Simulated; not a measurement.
# How the lattice of MgO takes up heat

MgO in the hexagonal space group P6₃mc, a = 3.303 Å and c = 5.020 Å. The phonons behind the curve were computed with PBEsol from force constants that density-functional perturbation theory gave on 3 × 3 × 2 wavevectors, at the computed lattice constants.

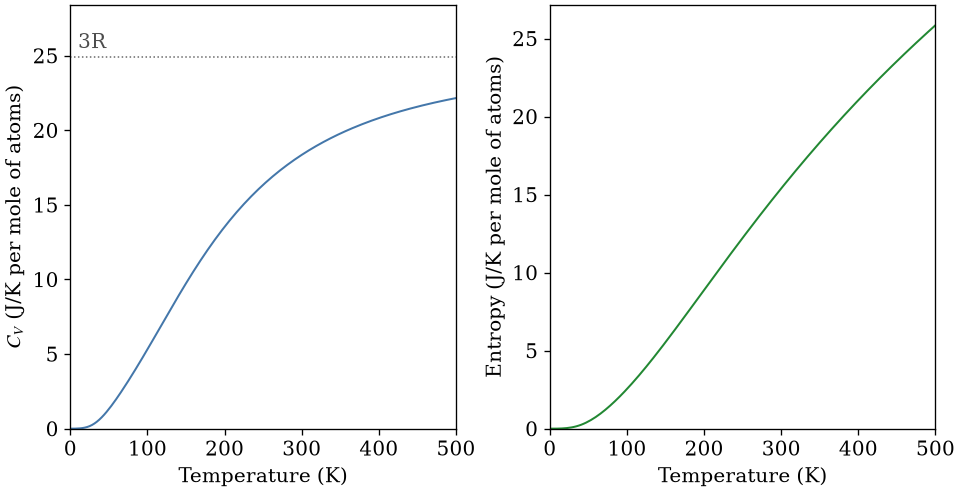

At 300 K the heat capacity is 18.4 J/K per mole of atoms, 74 % of the classical 3R = 24.9. It passes half of the classical value at 185 K. The highest phonon frequency is 707 cm⁻¹, which corresponds to 1017 K: far below that temperature the stiffest modes are hardly excited. The vibrational entropy at 300 K is 15.4 J/K per mole of atoms. The calculation is harmonic and at constant volume, so a measured heat capacity at constant pressure lies somewhat higher at high temperature.

This is not the usual form of MgO, which has the space group Fm3̄m.

The run (DFPT phonons, PBEsol, MgO, 4 atoms, k-mesh 9×9×6, cutoff 420 eV, q-mesh 3×3×2) took 2.4 min on 4 threads of Arm Neoverse V2, shared host.
